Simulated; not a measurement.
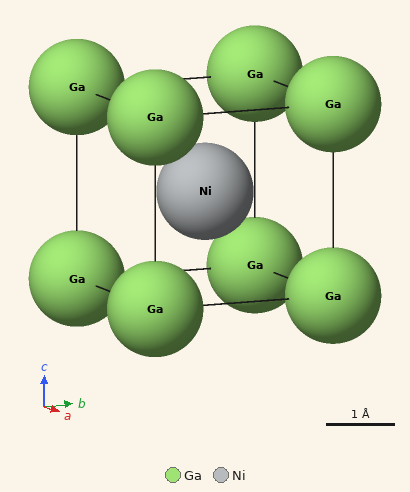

Fig. 1: The input geometry (spheres-only view of the cell of the calculation, seen slightly off an axis). An atom can appear more than once, as a periodic image.

## Single-point calculation, with input and output: GaNi

System: GaNi (Pm-3m, 2 atoms in the cell).
Method: DFT PBE, scalar-relativistic, plane waves, PAW, spin-polarised.

The structure derives from an entry of the Crystallography Open Database. It belongs to a series of runs on one base structure; here: states of the whole zone by energy, transport at constant relaxation time.

**Input**
```yaml
crystal:
  lattice:
    - [2.8860007021, 0.0, 0.0]
    - [0.0, 2.8860007021, 0.0]
    - [0.0, 0.0, 2.8860007021]
  atoms:
    - { symbol: Ga, position: [0.0, 0.0, 0.0] }
    - { symbol: Ni, position: [0.5, 0.5, 0.5], spin: 0.05 }
basis:
  ecutwfc: 420
  ecutrho_ratio: 4
kpoints:
  mp_grid: { grid: [12, 12, 12] }
hamiltonian:
  xc: pbe
scf:
  occupations: { method: gaussian, width: 0.05 }
  lower_state_search: "off"
output:
  forces: true
  stress: true
  eigenvalues: true
  populations: true
  states_by_energy: { minimum_broadening: 0.05 }
magnetization:
  spin_polarized: true
checkpoint:
  read: start.run
  write: ck
  compress: false
  write_wavefunctions: false
  write_every: 100000
```

Hardware: 4 threads of Arm Neoverse V1, 24 GiB of memory available, shared host.

Command:
```bash
dft run input.yaml --threads 4 --pin off --max-ram 9216MiB --backend cpu --events-out ev --progress --plain --runs-dir out
```

**What the program printed**
```
Engine: dft, aarch64-unknown-linux-gnu
Pseudopotentials: kind: paw
Pseudopotential: Ga, paw, valence charge 13, recommended cutoff 420 eV (normal), Ga.paw
Pseudopotential: Ni, paw, valence charge 18, recommended cutoff 420 eV (normal), Ni.paw
Functional definition: PBE
  parameter kappa = 0.804
  parameter beta = 0.06672455060314922
  exchange = pbe_x(kappa = kappa, mu = beta*pi^2/3)
  correlation = pbe_c(beta = beta)
Crystal: 2 atoms, lattice volume = 24.037 Å³
Basis set: ecut = 420 eV, 461 PW (Γ), exchange–correlation on 40×40×40 points (8 copies of the dense FFT grid, shifted against one another)
Bands: 20, of which v1, the nominal top of the filled ones, is band 16 counted from 1 (15 counted from 0)
Symmetry: 48 space group operations
Space group: Pm-3m (ITA 221), of the structure as read, at distance tolerance 2.9e-5 Å
Magnetic group: BNS 221.92 (UNI 1594), of the structure as read, at distance tolerance 2.9e-5 Å
k-points: 84 of 1728
Non-local potential: Ga, projectors of the file, l = 0: 2, l = 1: 2, l = 2: 3, l = 3: 1
Non-local potential: Ni, projectors of the file, l = 0: 3, l = 1: 2, l = 2: 3, l = 3: 1
PAW form: soft (Blöchl's): semilocal exchange-correlation on the pseudo side does not see the compensation charge
PAW one-centre angular grid: Ga, 590 points (default); XC on 64 Gauss nodes
PAW one-centre angular grid: Ni, 590 points (default); XC on 64 Gauss nodes
Initial density: read from a saved state, or passed on in memory by an earlier SCF of this step, an earlier step, the calling program or the single point that the run made first
Starting moments: Σ|m| = 0.05 μB on 1 of 2 sites; this step starts from the density that it was given
Initial wavefunctions: pseudopotential atomic-orbital guess
Functional: x = pbe(κ = 0.804, μ = 0.2195149727645171), c = pbe(β = 0.06672455060314922)
iter 1 solved again at ethr=7.52e-9 eV; its pass at ethr=3.10e-3 eV (dr2=2.33e-6 eV) is discarded
SCF iter   1: F=—  HF=-9623.434102 eV  |F-HF|=—  |Δ(HF+E_count)|=         —  Δρ=2.30e-7 (↑2.30e-7 ↓1.28e-7)  dr2=1.73e-11  dr2_m=6.69e-13  M=-0.000 μB ∫|m|=0.000 μB  β_m=0.30  ethr=7.52e-9  ⟨swp⟩=3.2  Hψ=24847  notcnv=0
eigensolver tolerance schedule: the retry pair's looser diagonalisation over-reported the residual by 134764.74 of it (diagonalisation noise at 0.49 of the residual, at the tolerance the schedule requests for it); recorded, not acted on — ethr = c·dr2/N_el stays at c = 1.0e-1
preconditioner: auto → none  [metal: Δε(μ)=0.029 eV  Ē_g=15.178 eV  σ=0.050 eV  W_gap=0.32  n_scr=6 (ndim 8)  ℏωp=36.3 eV  f_vac=0.000  D(μ)=1.38/eV (n_scr^D=18)]
SCF iter   2: F=-9623.434102 eV  HF=-9623.434102 eV  |F-HF|=1.04e-10  |Δ(HF+E_count)|=  3.93e-10  Δρ=4.49e-7 (↑3.53e-7 ↓4.49e-7)  dr2=1.02e-10  dr2_m=5.24e-13  M=-0.000 μB ∫|m|=0.000 μB  ethr=1.00e-12  ⟨swp⟩=5.8  Hψ=12255  notcnv=0
WARN: the starting moments were not kept: the SCF closed with an absolute magnetisation of 7.0e-7 μB, where they sum to 0.05 μB in size (1 site). That is at most 0.1 of that sum. Measured as dr2_m measures the in/out step, that magnetisation stands 1.1e-12 eV from none, at or under the dr2_threshold of 1.0e-7 eV: it is no larger than a step whose dr2_m would equal this threshold. The system may hold no moment; this SCF shows only that its start led to no more than that. This SCF took its magnetisation from a saved state (the deck's checkpoint.read, a session's seed or a resume), or from the single point or search that the run made first, and not from the starting moments. Where the run's atoms have moved since that state, how it is taken is a key of its own (checkpoint.density_extrapolation: follow_atoms, where typed, takes the whole of its magnetisation to them with its atoms, but for some exceptions; the density_extrapolation keyword of a session's seed is the same key). To be rid of a resumed run's state, run its deck in a fresh run directory. To be rid of the state of a single point that the run made first, give starting moments in the input or, where a deck that gives them still makes one, type scf.lower_state_search: off. To try another start, run it without that state.
SCF 1 converged in 2 iterations: F = -9623.434102 eV  dr2 = 1.02e-10
  greatest PAW one-centre occupation: 1.001 electrons in one spin orbital (limit 2), on the Ni atom at site 1 (counted from 0), in its partial waves of l = 1
NSCF: frozen V_eff on 8 k-points
SCF converged after 2 iterations
Magnetization: -0.0000 μB (15.5000 up, 15.5000 down)
Absolute magnetization: 0.0000 μB (∫|ρ↑−ρ↓|, with the PAW one-centre terms)
Spin contamination: 0.0000 ħ² per cell (⟨S²⟩ above its minimum at these occupations)
Per-site moments (μB) at R_I (Å): [(-2.5957722014511912e-8, 1.0309818433853095), (-6.329603228740687e-7, 1.0309818433853095)]
Free energy (F): -9623.434102 eV
Harris-Foulkes:  -9623.434102 eV  (|F-HF|=1.04e-10)
Internal energy: -9623.432371 eV  (E = F + TS)
E sigma→0 (E₀):  -9623.433237 eV
Entropy (-TS):   -0.001731 eV (-0.865 meV/atom)
Fermi energy:    16.710842 eV
--- Per-component energies (eV) ---
  E_band       = -262.644646
  E_kinetic    = 403.391860
  E_local      = -5159.125152  (includes V_loc(G=0)·N_el)
  E_nonlocal   = 1066.022538
  E_hartree    = 2271.898308
  E_xc         = -154.992334
  E_vxc        = -168.988063  (∫ρ·V_xc dr)
  E_paw        = -3624.724704  (= ΣΔE_a)
  E_vpaw       = -947.743651  (= ΣTr[D̂ρ^β])
  E_aug_tail   = 0.000437  (compensation charges beyond the density's cutoff)
  E_ewald      = -4425.903324
  E_smearing   = -0.001731  (= −TS)
  E_closure    = -0.000000  (closes the sum)
  Σ components = -9623.434102   (vs F -9623.434102, Δ=0.00e0)
--- Forces (eV/Å), atoms counted from 1 ---
  atom   1  Ga    -0.00000000     0.00000000     0.00000000
  atom   2  Ni     0.00000000     0.00000000     0.00000000
  max |Σ_I F_I| component: 4.67e-29 eV/Å
--- Stress (GPa, compression-positive) ---
        5.502260       0.000000       0.000000
        0.000000       5.502260       0.000000
        0.000000       0.000000       5.502260
  P = ⅓ Tr σ = 5.5023 GPa (55.023 kbar)
--- Band table (eV; the first three rows and the last of 168) ---
  k-point 0 ↑: bands = ["-86.4941", "-46.9074", "-46.9074", "-46.9074", "1.4391", "1.4391", "1.7775", "1.7775", "1.7775", "4.4934", "13.8125", "13.8125", "15.3190", "15.3190", "15.3190", "21.6491", "21.6491", "21.6491", "27.2338", "27.2338"]
  k-point 1 ↑: bands = ["-86.4940", "-46.9089", "-46.9073", "-46.9073", "1.4426", "1.4569", "1.7708", "1.7708", "1.7789", "4.6233", "13.7942", "13.8248", "15.2482", "15.2482", "15.3193", "20.6085", "21.8647", "21.8647", "27.2731", "27.7593"]
  k-point 2 ↑: bands = ["-86.4937", "-46.9131", "-46.9070", "-46.9070", "1.4520", "1.5041", "1.7527", "1.7527", "1.7829", "5.0137", "13.6737", "13.8588", "15.0685", "15.0685", "15.3199", "18.7545", "22.4780", "22.4780", "27.3911", "28.0745"]
  k-point 83 ↓: bands = ["-86.4900", "-46.9259", "-46.9259", "-46.9259", "1.5180", "1.5180", "1.5180", "1.9344", "1.9344", "12.4505", "12.4505", "12.4505", "15.8060", "15.8060", "17.2567", "20.1831", "20.1831", "20.1831", "20.8148", "20.8148"]
--- Löwdin populations: 2 sites ---
  site symbol       q [e]    m [muB]
     0     Ga     13.4633    -0.0000
     1     Ni     17.4058    -0.0000
  spilling = 0.004222 (of n_electrons = 31.000000)
```

**File populations.tsv**
```
# site	symbol	l	j	q_up	q_dn
# orbitals = lowdin
# n_electrons = 31.000000
# spilling = 0.004222
0	Ga	0_4S	-	0.554400	0.554400
0	Ga	1_4P	-	1.184612	1.184612
0	Ga	2_3D	-	4.992624	4.992624
1	Ni	0_3S	-	0.991029	0.991029
1	Ni	0_4S	-	0.219622	0.219622
1	Ni	1_3P	-	2.996412	2.996412
1	Ni	2_3D	-	4.495858	4.495858
```

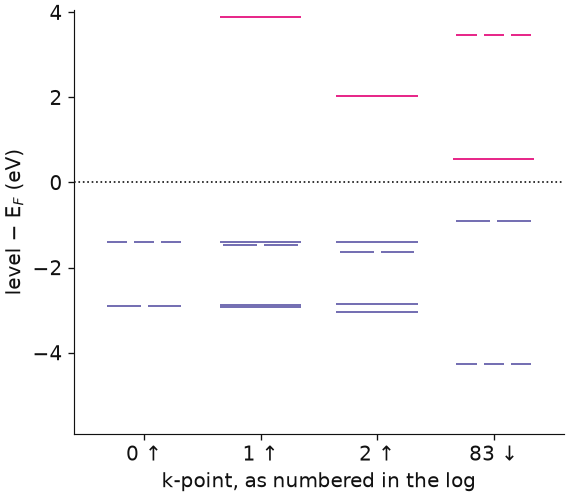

Fig. 2: Kohn–Sham levels near the Fermi level (dotted) at the few k-points that the log prints; levels within 0.02 eV of each other stand side by side. The system is metallic on the full mesh.

**Summary**

| quantity | value |
| --- | --- |
| outcome | converged |
| space group (tolerance 0.01 Å) | Pm-3m (221) |
| electrons treated | 31 |
| free energy | −9623.4341 eV |
| Fermi energy | 16.711 eV |
| gap on the k-point mesh | none (metallic) |
| net moment of the cell | 0.00 μB |
| integrated absolute moment | 0.00 μB |
| pressure | 5.50 GPa |
| largest force (length of the vector) | under 0.001 eV/Å |
| wall time | 28 s (CPU time 1.8 min) |
| peak memory | 0.77 GiB |

**Remarks**

The program warns: some starting moments were not kept; the state was not tested for a lower one. The cell is under a pressure of 5.5 GPa at this level, so it is not at its equilibrium volume.
